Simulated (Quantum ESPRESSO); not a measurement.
# Band structure of SiC

Moissanite 3C (SiC) (space group F4̄3m, No. 216), a = 4.358 Å. The bands below were calculated in Quantum ESPRESSO with the PBEsol functional (a plane-wave cutoff of 544 eV and 16 × 16 × 16 k-points). Zero is the top of the valence band.

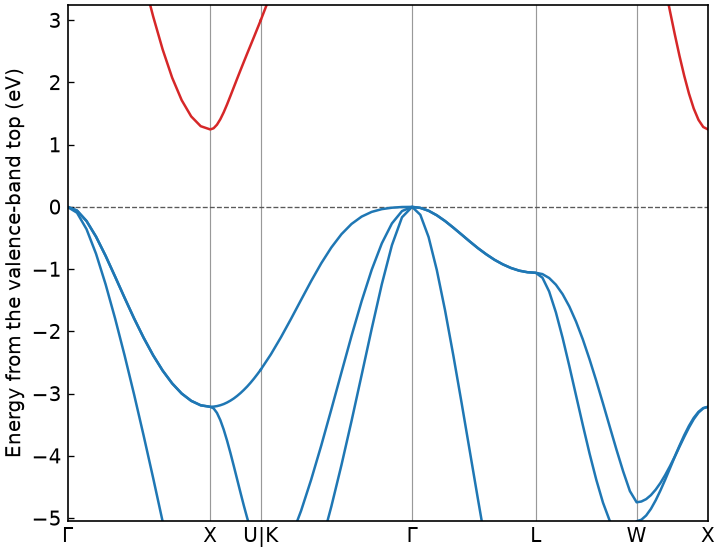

Along this path the valence-band top lies at Γ and the conduction-band bottom at X. The gap between them is 1.25 eV and indirect; the smallest vertical gap is 4.46 eV, at X. Gaps from PBEsol tend to fall short of measured ones, often by a third or more.

```
point  highest filled (eV)  lowest empty (eV)  difference (eV)
    Γ                 0.00               6.19             6.19
    X                −3.21               1.25             4.46
    U                −2.62               3.00             5.62
    K                −2.62               3.00             5.62
    L                −1.06               5.37             6.43
    W                −4.75               5.12             9.87
```

Some of these levels lie outside the frame of the plot.

Measured cost of this study's runs, whether or not they are used above (Quantum ESPRESSO's pw.x, PBEsol, SiC, 2 atoms, cutoff 544.2 eV), all on 2 MPI ranks of Arm Neoverse V1, shared host:

| run | k-mesh | wall time |
| --- | --- | --- |
| SCF | 16×16×16 | 8.4 s |
| bands at fixed density | – | 5.8 s |

Each time is that of one step. Some steps read the files of earlier runs, which need not all be listed here.

[This study's Quantum ESPRESSO runs used version 7.5.]
